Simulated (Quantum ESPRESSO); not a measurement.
# LaSi₂ seen along its three axes

LaSi₂ in the tetragonal space group I4₁/amd; a = 4.290 Å and c = 13.719 Å. The picture shows the structure after relaxing cell and atoms with PBE with D3(BJ) dispersion in Quantum ESPRESSO.

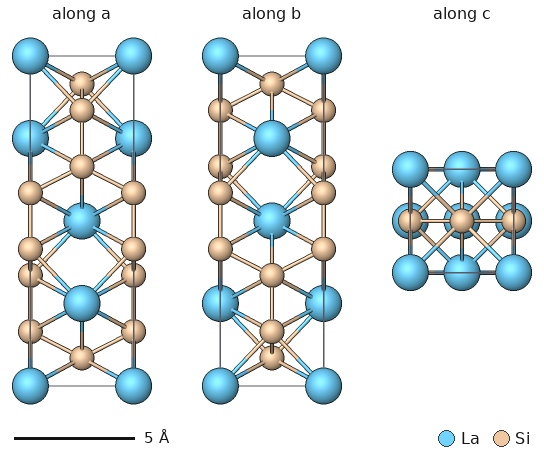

Down c the outline of the cell is a square, 4.29 Å on a side. The other two views show the cell's height c = 13.72 Å.

Atoms that lie behind one another merge in such a view: the 31 balls drawn show at 20 places down a, 20 places down b and 9 places down c.

The run (Quantum ESPRESSO's pw.x, cell relaxation, PBE+D3(BJ), LaSi2, 6 atoms, k-mesh 8×8×8, cutoff 612.3 eV) took 16 min on 4 MPI ranks of Arm Neoverse V1, shared host.

[This study's Quantum ESPRESSO runs used version 7.5.]
